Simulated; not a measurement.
## Mo₁₆F: single-point calculation (part 1 of 2)

The run: single-point calculation of Mo₁₆F (slab, 17 atoms in the cell). Method and program: DFT PBE+D3(BJ), scalar-relativistic, plane waves, PAW, PAW set soft_1, no spin polarisation.

The structure derives from an entry of the Crystallography Open Database. Figures and captions count atoms from 1; the log counts them from 0 in places.

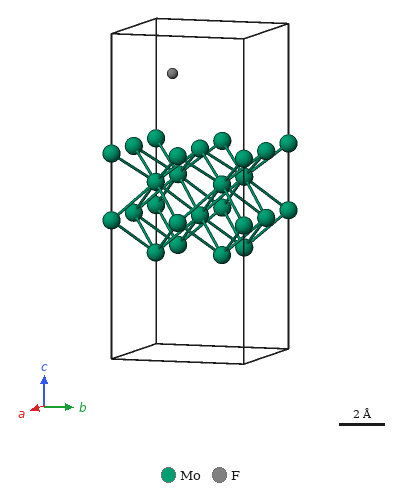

*The input geometry (ball-and-stick view of the cell of the calculation, with the vacuum cut short, seen slightly off an axis). An atom can appear more than once, as a periodic image.*

## Input file
```yaml
crystal:
  lattice:
    - [6.2605007525, 0.0, 0.0]
    - [0.0, 6.2605007525, 0.0]
    - [0.0, 0.0, 21.9767982496]
  atoms:
    - { symbol: Mo, position: [0.25, 0.25, 0.1820101343] }
    - { symbol: Mo, position: [0.25, 0.75, 0.1820101343] }
    - { symbol: Mo, position: [0.75, 0.25, 0.1820101343] }
    - { symbol: Mo, position: [0.75, 0.75, 0.1820101343] }
    - { symbol: Mo, position: [0.0, 0.0, 0.2532272957] }
    - { symbol: Mo, position: [0.0, 0.5, 0.2532272957] }
    - { symbol: Mo, position: [0.5, 0.0, 0.2532272957] }
    - { symbol: Mo, position: [0.5, 0.5, 0.2532272957] }
    - { symbol: Mo, position: [0.25, 0.25, 0.3271327589] }
    - { symbol: Mo, position: [0.25, 0.75, 0.3271327589] }
    - { symbol: Mo, position: [0.75, 0.25, 0.3271327589] }
    - { symbol: Mo, position: [0.75, 0.75, 0.3271327589] }
    - { symbol: Mo, position: [0.0, 0.0, 0.3902660502] }
    - { symbol: Mo, position: [0.0, 0.5, 0.3902660502] }
    - { symbol: Mo, position: [0.5, 0.0, 0.3902660502] }
    - { symbol: Mo, position: [0.5, 0.5, 0.3902660502] }
    - { symbol: F, position: [0.1875, 0.1875, 0.5313239043] }
basis:
  ecutwfc: 420
kpoints:
  mp_grid: { grid: [5, 5, 1] }
hamiltonian:
  xc: pbe
  pseudopotentials: { kind: paw, paw: { folder: soft_1 } }
  dispersion: d3bj
scf:
  occupations: { method: gaussian, width: 0.1 }
output:
  forces: true
  eigenvalues: true
  write_density: true
  write_potential: true
  elf: true
  volumetric_format: npy
efield:
  axis: 3
  dipole_correction: true
  ramp_width: 0.04
```

Hardware: 4 threads of Arm Neoverse V2, 24 GiB of memory available, shared host.

Launch command:
```bash
dft run input.yaml --threads 4 --pin off --max-ram 12288MiB --backend cpu --events-out ev --progress --plain --runs-dir out
```

## Output
```
Engine: dft, aarch64-unknown-linux-gnu
Pseudopotentials: kind: paw
Pseudopotential: Mo, paw, valence charge 14, recommended cutoff 420 eV (normal), [file]
Pseudopotential: F, paw, valence charge 7, recommended cutoff 420 eV (normal), [file]
Functional definition: PBE
  parameter kappa = 0.804
  parameter beta = 0.06672455060314922
  exchange = pbe_x(kappa = kappa, mu = beta*pi^2/3)
  correlation = pbe_c(beta = beta)
Crystal: 17 atoms, lattice volume = 861.356 Å³
Basis set: ecut = 420 eV, 16941 PW (Γ), exchange–correlation on 90×90×300 points (8 copies of the dense FFT grid, shifted against one another)
Bands: 139, of which v1, the nominal top of the filled ones, is band 116 counted from 1 (115 counted from 0)
Symmetry: 2 space group operations
Space group: Cm (ITA 8), of the structure as read, at distance tolerance 9.5e-5 Å
k-points: 9 of 25 (time reversal used)
Non-local potential: Mo, projectors of the file, l = 0: 3, l = 1: 2, l = 2: 2, l = 3: 1
Non-local potential: F, projectors of the file, l = 0: 2, l = 1: 2, l = 2: 1
PAW form: soft (Blöchl's): semilocal exchange-correlation on the pseudo side does not see the compensation charge
PAW one-centre angular grid: Mo, 590 points (default); XC on 64 Gauss nodes
PAW one-centre angular grid: F, 110 points (default); XC on 64 Gauss nodes
Initial wavefunctions: pseudopotential atomic-orbital guess
Functional: x = pbe(κ = 0.804, μ = 0.2195149727645171), c = pbe(β = 0.06672455060314922)
SCF iter   1: F=—  HF=-80113.499855 eV  |F-HF|=—  |Δ(HF+E_count)|=         —  Δρ=6.64e-2  dr2=1.30e2  ethr=3.10e-3  p=-0.000 e·Å  D=-5.12e-9 V/Å  ΔV_dip=0.00 eV  dr2_dipole=1.48e1  V_vac-E_F(+/−)=6.19/6.19 eV  ⟨swp⟩=9.0  Hψ=6200  notcnv=0
efield: sawtooth ramp at fractional position 0.8367 (placed from the atoms, in the widest stretch of the axis that holds none; the zero of the levels goes with the place), width 0.0400; the density the first Hamiltonian is built on has a dipole p = -0.000 e·Å; the dipole correction subtracts the counter field D = -5.12e-9 V/Å, which shifts the + side's vacuum level by +0.00 eV against the − side's; the planar-averaged density in the ramp window peaks in size at 1.4e-6 e/Å³
preconditioner: auto → LDOS  [metal: Δε(μ)=0.059 eV  Ē_g=4.378 eV  σ=0.100 eV  W_gap=0.32  n_scr=138 (ndim 8)  ℏωp=12.7 eV  f_vac=0.589  D(μ)=15.67/eV (n_scr^D=84)  β→1.0]
SCF iter   2: F=—  HF=-80158.170678 eV  |F-HF|=—  |Δ(HF+E_count)|=    4.47e1  Δρ=1.71e-1  dr2=5.68e2  ethr=3.10e-3  p=-1.550 e·Å  D=-3.26e-1 V/Å  ΔV_dip=7.16 eV  dr2_dipole=1.72e2  V_vac-E_F(+/−)=9.77/2.61 eV  ⟨swp⟩=4.4  Hψ=3674  notcnv=0  defer=134  recentre
SCF iter   3: F=—  HF=-80109.939692 eV  |F-HF|=—  |Δ(HF+E_count)|=    4.82e1  Δρ=5.93e-2  dr2=8.23e1  ethr=3.10e-3  p=0.812 e·Å  D=1.70e-1 V/Å  ΔV_dip=-3.75 eV  dr2_dipole=3.33e1  V_vac-E_F(+/−)=1.94/5.68 eV  ⟨swp⟩=4.3  Hψ=3227  notcnv=0  defer=127
SCF iter   4: F=—  HF=-80102.564174 eV  |F-HF|=—  |Δ(HF+E_count)|=    7.38e0  Δρ=3.60e-2  dr2=2.81e1  ethr=3.10e-3  p=0.409 e·Å  D=8.60e-2 V/Å  ΔV_dip=-1.89 eV  dr2_dipole=1.03e1  V_vac-E_F(+/−)=2.69/4.58 eV  ⟨swp⟩=4.4  Hψ=2942  notcnv=0  defer=109
SCF iter   5: F=—  HF=-80096.557819 eV  |F-HF|=—  |Δ(HF+E_count)|=    6.01e0  Δρ=1.57e-2  dr2=5.82e0  ethr=3.10e-3  p=-0.214 e·Å  D=-4.49e-2 V/Å  ΔV_dip=0.99 eV  dr2_dipole=1.16e0  V_vac-E_F(+/−)=5.21/4.23 eV  ⟨swp⟩=3.1  Hψ=2510  notcnv=0  defer=120
SCF iter   6: F=—  HF=-80099.513998 eV  |F-HF|=—  |Δ(HF+E_count)|=    2.96e0  Δρ=1.36e-1  dr2=3.92e2  ethr=2.52e-3  p=-0.884 e·Å  D=-1.86e-1 V/Å  ΔV_dip=4.08 eV  dr2_dipole=1.05e2  V_vac-E_F(+/−)=7.65/3.57 eV  ⟨swp⟩=3.7  Hψ=2105  notcnv=0  defer=109  recentre
SCF iter   7: F=—  HF=-80098.131197 eV  |F-HF|=—  |Δ(HF+E_count)|=    1.38e0  Δρ=2.66e-2  dr2=1.30e1  ethr=2.52e-3  p=-0.101 e·Å  D=-2.13e-2 V/Å  ΔV_dip=0.47 eV  dr2_dipole=3.47e0  V_vac-E_F(+/−)=4.55/4.08 eV  ⟨swp⟩=4.6  Hψ=3319  notcnv=0  defer=108
SCF iter   8: F=—  HF=-80095.255760 eV  |F-HF|=—  |Δ(HF+E_count)|=    2.88e0  Δρ=1.23e-2  dr2=3.83e0  ethr=2.52e-3  p=-0.480 e·Å  D=-1.01e-1 V/Å  ΔV_dip=2.22 eV  dr2_dipole=1.23e0  V_vac-E_F(+/−)=6.19/3.97 eV  ⟨swp⟩=3.0  Hψ=2161  notcnv=0  defer=124
SCF iter   9: F=—  HF=-80095.534236 eV  |F-HF|=—  |Δ(HF+E_count)|=   2.78e-1  Δρ=1.49e-2  dr2=4.47e0  ethr=1.66e-3  p=-0.449 e·Å  D=-9.44e-2 V/Å  ΔV_dip=2.07 eV  dr2_dipole=1.21e0  V_vac-E_F(+/−)=6.06/3.98 eV  ⟨swp⟩=1.7  Hψ=1493  notcnv=0  defer=120
SCF iter  10: F=—  HF=-80094.768171 eV  |F-HF|=—  |Δ(HF+E_count)|=   7.66e-1  Δρ=7.68e-3  dr2=1.56e0  ethr=1.66e-3  p=-0.637 e·Å  D=-1.34e-1 V/Å  ΔV_dip=2.94 eV  dr2_dipole=4.75e-1  V_vac-E_F(+/−)=6.86/3.92 eV  ⟨swp⟩=2.2  Hψ=1909  notcnv=0  defer=110
SCF iter  11: F=—  HF=-80094.801281 eV  |F-HF|=—  |Δ(HF+E_count)|=   3.31e-2  Δρ=9.14e-3  dr2=1.77e0  ethr=6.77e-4  p=-0.651 e·Å  D=-1.37e-1 V/Å  ΔV_dip=3.00 eV  dr2_dipole=4.79e-1  V_vac-E_F(+/−)=6.92/3.92 eV  ⟨swp⟩=1.3  Hψ=1217  notcnv=0  defer=111
SCF iter  12: F=—  HF=-80094.544262 eV  |F-HF|=—  |Δ(HF+E_count)|=   2.57e-1  Δρ=4.63e-3  dr2=1.53e-1  ethr=6.77e-4  p=-0.799 e·Å  D=-1.68e-1 V/Å  ΔV_dip=3.69 eV  dr2_dipole=4.32e-6  V_vac-E_F(+/−)=7.56/3.87 eV  ⟨swp⟩=2.6  Hψ=1714  notcnv=0  defer=111
SCF iter  13: F=—  HF=-80094.876967 eV  |F-HF|=—  |Δ(HF+E_count)|=   3.33e-1  Δρ=9.96e-3  dr2=2.09e0  ethr=6.64e-5  p=-0.633 e·Å  D=-1.33e-1 V/Å  ΔV_dip=2.92 eV  dr2_dipole=5.62e-1  V_vac-E_F(+/−)=6.85/3.93 eV  ⟨swp⟩=3.4  Hψ=2101  notcnv=0  defer=113
SCF iter  14: F=—  HF=-80094.767625 eV  |F-HF|=—  |Δ(HF+E_count)|=   1.09e-1  Δρ=1.02e-2  dr2=1.66e0  ethr=6.64e-5  p=-0.736 e·Å  D=-1.55e-1 V/Å  ΔV_dip=3.40 eV  dr2_dipole=3.10e-1  V_vac-E_F(+/−)=7.28/3.88 eV  ⟨swp⟩=2.0  Hψ=1788  notcnv=0  defer=111
SCF iter  15: F=—  HF=-80094.533120 eV  |F-HF|=—  |Δ(HF+E_count)|=   2.35e-1  Δρ=1.06e-3  dr2=2.13e-2  ethr=6.64e-5  p=-0.842 e·Å  D=-1.77e-1 V/Å  ΔV_dip=3.89 eV  dr2_dipole=5.69e-3  V_vac-E_F(+/−)=7.73/3.84 eV  ⟨swp⟩=3.0  Hψ=1894  notcnv=0  defer=114
SCF iter  16: F=—  HF=-80094.538407 eV  |F-HF|=—  |Δ(HF+E_count)|=   5.29e-3  Δρ=2.65e-3  dr2=1.19e-1  ethr=9.22e-6  p=-0.835 e·Å  D=-1.75e-1 V/Å  ΔV_dip=3.85 eV  dr2_dipole=2.50e-2  V_vac-E_F(+/−)=7.70/3.85 eV  ⟨swp⟩=2.6  Hψ=1784  notcnv=0  defer=114  recentre
SCF iter  17: F=—  HF=-80094.539628 eV  |F-HF|=—  |Δ(HF+E_count)|=   1.22e-3  Δρ=4.35e-3  dr2=3.62e-1  ethr=9.22e-6  p=-0.865 e·Å  D=-1.82e-1 V/Å  ΔV_dip=3.99 eV  dr2_dipole=8.50e-2  V_vac-E_F(+/−)=7.83/3.83 eV  ⟨swp⟩=3.0  Hψ=1684  notcnv=0  defer=114
SCF iter  18: F=—  HF=-80094.532796 eV  |F-HF|=—  |Δ(HF+E_count)|=   6.83e-3  Δρ=9.14e-4  dr2=1.61e-2  ethr=9.22e-6  p=-0.836 e·Å  D=-1.76e-1 V/Å  ΔV_dip=3.86 eV  dr2_dipole=4.51e-3  V_vac-E_F(+/−)=7.71/3.86 eV  ⟨swp⟩=2.2  Hψ=1654  notcnv=0  defer=114
SCF iter  19: F=—  HF=-80094.532130 eV  |F-HF|=—  |Δ(HF+E_count)|=   6.67e-4  Δρ=1.82e-4  dr2=5.44e-4  ethr=6.97e-6  p=-0.846 e·Å  D=-1.78e-1 V/Å  ΔV_dip=3.90 eV  dr2_dipole=6.70e-5  V_vac-E_F(+/−)=7.75/3.85 eV  ⟨swp⟩=1.9  Hψ=1332  notcnv=0  defer=114
SCF iter  20: F=—  HF=-80094.532134 eV  |F-HF|=—  |Δ(HF+E_count)|=   4.30e-6  Δρ=2.06e-4  dr2=6.59e-4  ethr=2.36e-7  p=-0.845 e·Å  D=-1.78e-1 V/Å  ΔV_dip=3.90 eV  dr2_dipole=1.46e-4  V_vac-E_F(+/−)=7.75/3.85 eV  ⟨swp⟩=2.8  Hψ=1680  notcnv=0  defer=114
SCF iter  21: F=—  HF=-80094.532153 eV  |F-HF|=—  |Δ(HF+E_count)|=   1.96e-5  Δρ=2.13e-4  dr2=8.97e-4  ethr=2.36e-7  p=-0.848 e·Å  D=-1.78e-1 V/Å  ΔV_dip=3.91 eV  dr2_dipole=2.11e-4  V_vac-E_F(+/−)=7.76/3.85 eV  ⟨swp⟩=2.1  Hψ=1268  notcnv=0  defer=114
SCF iter  22: F=—  HF=-80094.532139 eV  |F-HF|=—  |Δ(HF+E_count)|=   1.47e-5  Δρ=1.43e-4  dr2=4.02e-4  ethr=2.36e-7  p=-0.847 e·Å  D=-1.78e-1 V/Å  ΔV_dip=3.91 eV  dr2_dipole=9.45e-5  V_vac-E_F(+/−)=7.76/3.85 eV  ⟨swp⟩=1.9  Hψ=1170  notcnv=0  defer=114
SCF iter  23: F=—  HF=-80094.532123 eV  |F-HF|=—  |Δ(HF+E_count)|=   1.59e-5  Δρ=6.46e-5  dr2=8.07e-5  ethr=1.74e-7  p=-0.847 e·Å  D=-1.78e-1 V/Å  ΔV_dip=3.91 eV  dr2_dipole=1.92e-5  V_vac-E_F(+/−)=7.76/3.85 eV  ⟨swp⟩=1.8  Hψ=1211  notcnv=0  defer=114
SCF iter  24: F=—  HF=-80094.531812 eV  |F-HF|=—  |Δ(HF+E_count)|=   3.11e-4  Δρ=2.10e-5  dr2=7.44e-6  ethr=3.49e-8  p=-0.847 e·Å  D=-1.78e-1 V/Å  ΔV_dip=3.91 eV  dr2_dipole=1.64e-6  V_vac-E_F(+/−)=7.76/3.85 eV  ⟨swp⟩=2.0  Hψ=1617  notcnv=0  defer=114
SCF iter  25: F=—  HF=-80094.531812 eV  |F-HF|=—  |Δ(HF+E_count)|=   1.06e-7  Δρ=1.52e-5  dr2=4.79e-6  ethr=3.22e-9  p=-0.847 e·Å  D=-1.78e-1 V/Å  ΔV_dip=3.91 eV  dr2_dipole=1.25e-6  V_vac-E_F(+/−)=7.76/3.85 eV  ⟨swp⟩=1.7  Hψ=1275  notcnv=0  defer=114
SCF iter  26: F=-80094.531812 eV  HF=-80094.531812 eV  |F-HF|=1.81e-8  |Δ(HF+E_count)|=   1.85e-7  Δρ=7.63e-7  dr2=1.71e-8  ethr=4.33e-11  p=-0.847 e·Å  D=-1.78e-1 V/Å  ΔV_dip=3.91 eV  dr2_dipole=6.16e-9  V_vac-E_F(+/−)=7.76/3.85 eV  ⟨swp⟩=23.7  Hψ=12443  notcnv=0
SCF 1 converged in 26 iterations: F = -80094.531812 eV  dr2 = 1.71e-8
  greatest PAW one-centre occupation: 0.999 electrons in one spin orbital (limit 2), on the Mo atom at site 8 (counted from 0), in its partial waves of l = 0
```

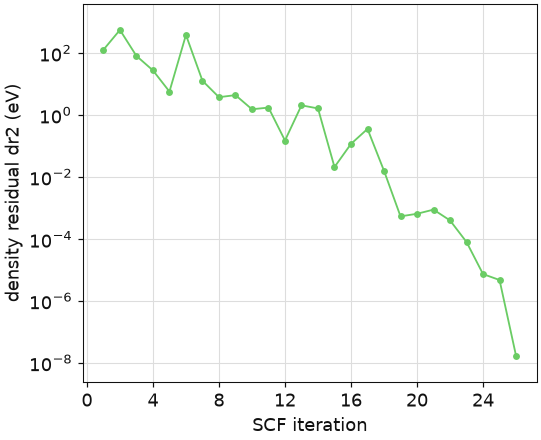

*Convergence of the self-consistent field: density residual dr2 against the SCF iteration.*

The residual falls unevenly and jumps up by a factor of two or more 5 times on the way down.

```
WARN: The output density's exchange-correlation potential varies sharply where the density is thin. Do not read a vacuum level from v_tot or v_xc, or from such a field of the output density. On a cell that repeats whose density bears no net charge and no dipole along the vacuum's axis use v_es (v_loc + v_h of the components); under efield.dipole_correction with no amplitude use v_es + v_field, which holds any external_charges[].barrier, or the levels of the report's work_function block, which leave it out; under a non-zero efield.amplitude the vacuum is tilted and has no level; on a cell that repeats and bears such a dipole with no correction it is tilted too, and efield.dipole_correction with no amplitude gives each side of its ramp a level where efield: is served; in a cell that repeats whose density bears a net charge (total_charge, or a fill off its count) it is curved and has none; of a slab under crystal.periodic whose density bears no net charge use v_es, which has a level on each side, short of where the two are joined; of another it falls or rises all the way out and has none; of a slab beside external_charges read slab_vacuum_level instead, which it has where they leave it neutral. The grid or the basis barely resolves most such structure, and the values can differ between equally converged runs; as a rule a tighter scf.convergence.dr2_threshold does not remove it. Where the density itself ripples (under the LDA too) a higher basis.ecutwfc lessens it. The files hold the spikes' plane waves up to the density's cutoff. Files: v_tot_of_output_density and the like, and their columns of v_z.tsv (output.write_potential); v_xc_of_output_density and the like, and their columns of v_comp_z.tsv (output.write_potential_components). Measured: with its Gaussian average of σ = 0.25 Å subtracted twice, the exchange-correlation potential is over 0.1 eV at 160 of the grid points where the equally averaged density (valence and model cores) is under 1e-3 e/Å³, and 0.214 eV at the most among them, at an averaged density of 2.6e-4 e/Å³. The input density's (outcome.potential() and, of a run that writes arrays, v_tot and v_xc) is over 0.1 eV, so measured, at 160 points of its own thin density, 0.214 eV at the most. See output.write_potential in the manual, Limitations
SCF converged after 26 iterations
Free energy (F): -80094.531812 eV
Harris-Foulkes:  -80094.531812 eV  (|F-HF|=1.81e-8)
Internal energy: -80094.432359 eV  (E = F + TS)
E sigma→0 (E₀):  -80094.482085 eV
Entropy (-TS):   -0.099453 eV (-5.850 meV/atom)
Fermi energy:    2.072619 eV
Dipole field:    D = -0.177831 V/Å  (p = -0.846502 e·Å, saw-weighted, corrected)
Work function:   Φ+ = 7.7595 eV   Φ− = 3.8514 eV
Levels:          The Fermi level and band energies are counted from a zero that moves with the ramp; work functions are not
--- Per-component energies (eV) ---
  E_band       = -5046.594639
  E_kinetic    = 6930.118346
  E_local      = -233660.666253  (includes V_loc(G=0)·N_el)
  E_nonlocal   = 2482.447604
  E_hartree    = 112739.500322
  E_xc         = -2875.807582
  E_vxc        = -3585.462975  (∫ρ·V_xc dr)
  E_paw        = -51599.466672  (= ΣΔE_a)
  E_vpaw       = -2636.953047  (= ΣTr[D̂ρ^β])
  E_aug_tail   = 0.001480  (compensation charges beyond the density's cutoff)
  E_efield     = 0.075267  (sawtooth field / dipole correction)
  E_vefield    = -55.045006  (∫n·V_field dr)
  E_ewald      = 85896.726906
  E_disp       = -7.361778  (pairwise vdW)
  E_smearing   = -0.099453  (= −TS)
  E_closure    = -0.000000  (closes the sum)
  Σ components = -80094.531812   (vs F -80094.531812, Δ=0.00e0)
```

The PBE+D3(BJ) single point behind this (17 atoms in its input) took 80 s on 4 threads of Arm Neoverse V2. The machine was shared, and the program was a development build.
